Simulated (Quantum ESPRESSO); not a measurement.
# K: Eliashberg function

K in the cubic space group Im3̄m; a = 5.045 Å. Computed with LDA in Quantum ESPRESSO: phonons by linear response on 4 × 4 × 4 wavevectors, at the computed lattice constants.

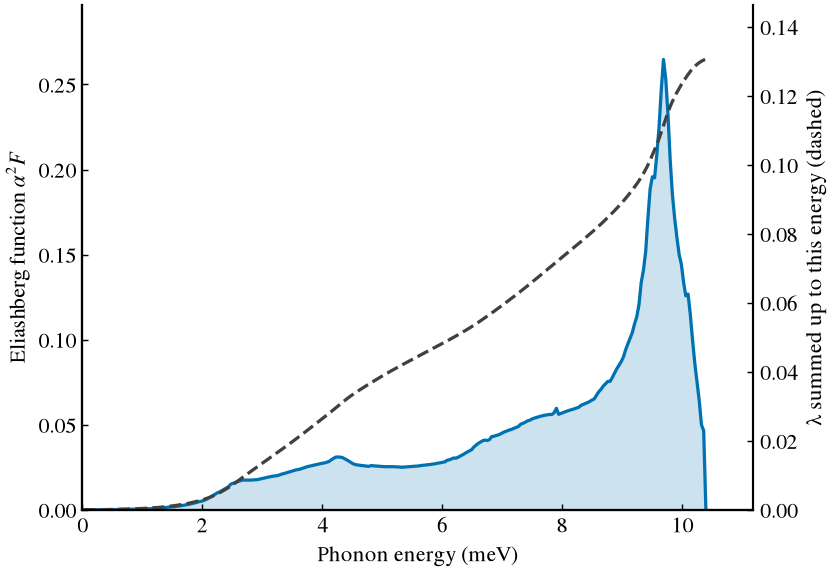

α²F counts the phonons at each energy, weighted by how strongly they scatter electrons at the Fermi level; λ is twice the integral of α²F(ω)/ω. The dashed line ends at λ = 0.13. Half of it comes from phonons under 7.4 meV, although α²F peaks at 9.7 meV: each phonon counts with one over its energy. The logarithmic mean of the phonon energies, weighted by the coupling, is 6.1 meV.

Measured cost of this study's runs, whether or not they are used above (LDA, K, 1 atom, k-mesh 12×12×12, cutoff 72 Ry, q-mesh 4×4×4), on shared hosts:

| program | run | hardware | wall time |
| --- | --- | --- | --- |
| Quantum ESPRESSO's ph.x | phonons by linear response | 4 MPI ranks of Arm Neoverse V1 | 59 min |
| Quantum ESPRESSO's matdyn.x | phonon density of states, Eliashberg function | 1 thread of Arm Neoverse V1 | 4.9 s |

Each time is that of one step. Some steps read the files of earlier runs, which need not all be listed here.

[This study's Quantum ESPRESSO runs used version 7.5.]
